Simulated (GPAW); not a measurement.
Consider KBr (Pm-3m).

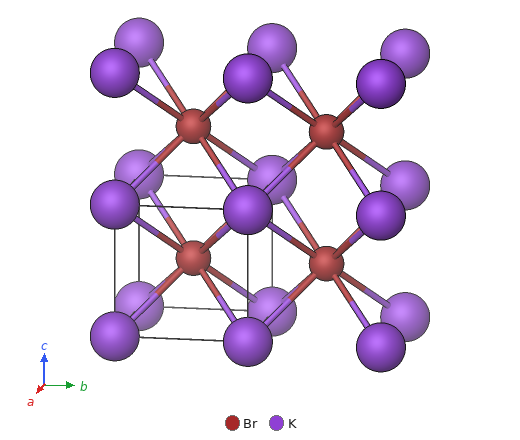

The structure (bromine red, potassium purple). 1×2×2 cells are drawn. Some periodic images of atoms are drawn too.

```xyz
2
Lattice="4.0435 0.0000 0.0000 0.0000 4.0435 0.0000 0.0000 0.0000 4.0435" Properties=species:S:1:pos:R:3 pbc="T T T"
Br    2.0217    2.0217    2.0217
K     0.0000    0.0000    0.0000
```

Absorber: atom 2, with 8 Br at 3.50 Å (cubic, site symmetry m-3m). Method: GPAW, LDA, full core hole (charged cell), 4-atom cell with 5.7 Å between holes, 6×6×6 k points, dipole transitions, Gaussian full width 0.9 eV up to 4 eV, rising linearly to 3.5 eV at 25 eV.

Question: Where do the maxima of the K K edge fall?

Main maxima up to 30 eV above the zero (height): 4.2 eV (2.92), 8.9 eV (1.78), 14.9 eV (1.17) and 17.9 eV (1.14). A K edge sees empty p states on the absorber. The total-energy difference plus the lowest empty eigenvalue puts the zero at 3612.21 eV. One term is added: -19.73 eV, since the hole is spin-paired here and a spin-polarised one costs that much less in the free atom (computed apart). The photon energy is then 3592.48 eV. The tabulated edge of the element is 3608.4 eV. The functional and the charged cell's background leave an error in such absolute values: in the free atom LDA prices this hole 11.1 eV below PBE (computed apart), and PBE is itself good to a few eV.

The K K spectrum (energy from the lowest empty level; intensity scaled to a mean of 1 over the first 20 eV):

```
E (eV)  intensity
  -2.0       0.00
  -0.5       0.00
   1.0       0.07
   2.5       0.37
   4.0       2.80
   5.5       0.76
   7.0       0.61
   8.5       1.68
  10.0       1.23
  11.5       0.40
  13.0       0.69
  14.5       1.15
  16.0       1.08
  17.5       1.13
  19.0       1.08
  20.5       1.00
  22.0       1.03
  23.5       1.03
  25.0       1.02
  26.5       1.00
  28.0       0.95
  29.5       0.90
  31.0       0.88
```

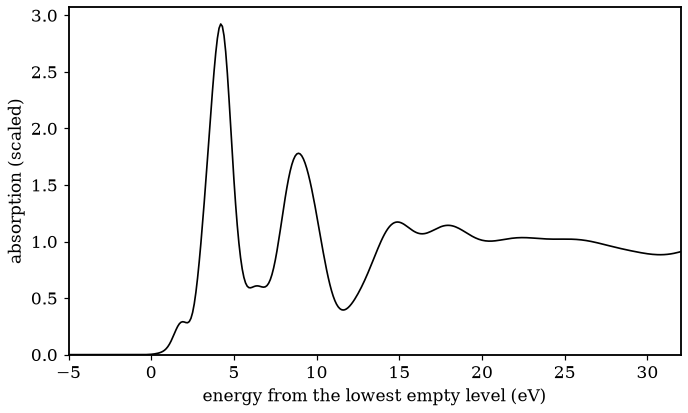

The K K edge.

The holes are only 5.7 Å apart, so the shape is probably not converged with cell size; no larger cell was run here. The mesh is coarse (0.26 Å⁻¹ between points), so small maxima may be mesh ripples. The structure is a computed Materials Project entry and may be a hypothetical form.

Measured cost of the runs behind these results (GPAW, LDA, KBr, cutoff 430 eV), all on 4 MPI ranks of Intel Xeon Platinum 8488C (Sapphire Rapids), shared host:

| run | atoms | k-mesh | spectrum's k-mesh | empty bands | core hole | wall time |
| --- | --- | --- | --- | --- | --- | --- |
| SCF | 2 | 6×6×6 | – | – | – | 4.4 s |
| core-level spectrum | 4 | 5×5×5 | 6×6×6 | 82 | FCH | 16 s |

[Banner, clock and machine lines of the logs are left out without a mark of their own.]

[Logs are printed without paths, hosts, clocks, repeated set-up lines and the standing remarks that a program may print on its own settings, such as how far it seeks lower states.]

[Hosts, paths, dates, database ids (printed as entryN), source tags and the programs' standing remarks are cut or masked in the printed files.]

[Lists of maxima count a maximum above −3 eV only where it reaches 4 % of the highest in the window and stands out from its surroundings by 2 % of it (1.5 % where it reaches 55 %); shoulders and weaker maxima are passed over, and of the rest the first, up to two pre-edge ones and the few strongest are named.]
